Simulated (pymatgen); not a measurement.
# Two forms of TiBe₁₂ told apart by their powder lines

TiBe₁₂ is shown here in two structures: tetragonal I4/mmm with a = 7.325 Å and c = 4.164 Å, and hexagonal P6/mmm with a = 4.229 Å and c = 7.329 Å; both cells were computed by DFT. Both are simulations from the crystal structure: Cu Kα radiation (1.5418 Å), from 0° to 65°, kinematic theory, B factors of 0.8 to 1.2 Å². Lines under 1 % of the strongest are left out.

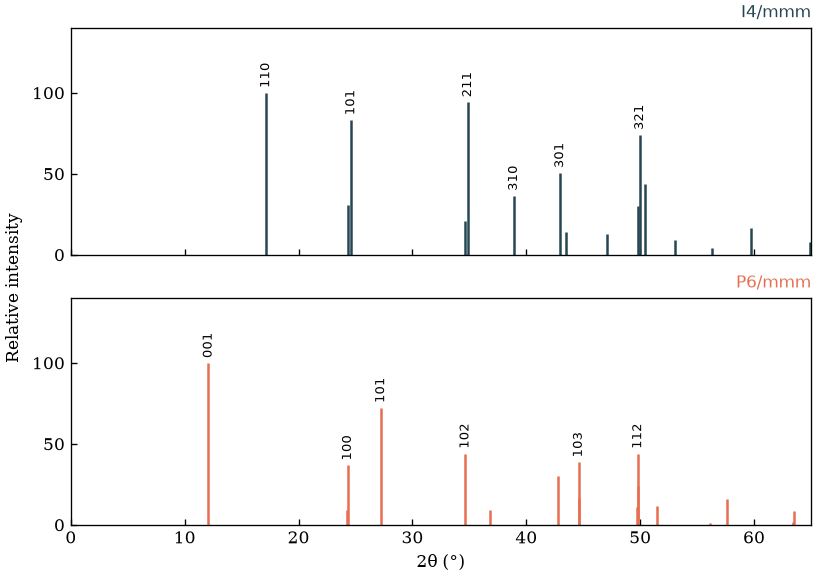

A line at 17.12° (100 %) points to I4/mmm: P6/mmm has none within 0.6° of it. A line at 12.08° (100 %) points to P6/mmm: I4/mmm has none within 0.6° of it. The I4/mmm form takes 8.6 Å³ an atom, the P6/mmm form 8.7 Å³. The simulation doesn't tell which of the two is stable.

What the underlying runs cost (pymatgen, X-ray powder pattern, TiBe12): 2 runs, 4 to 4.3 s each, on 1 thread of AMD EPYC 7R43 (Zen 3), shared host.
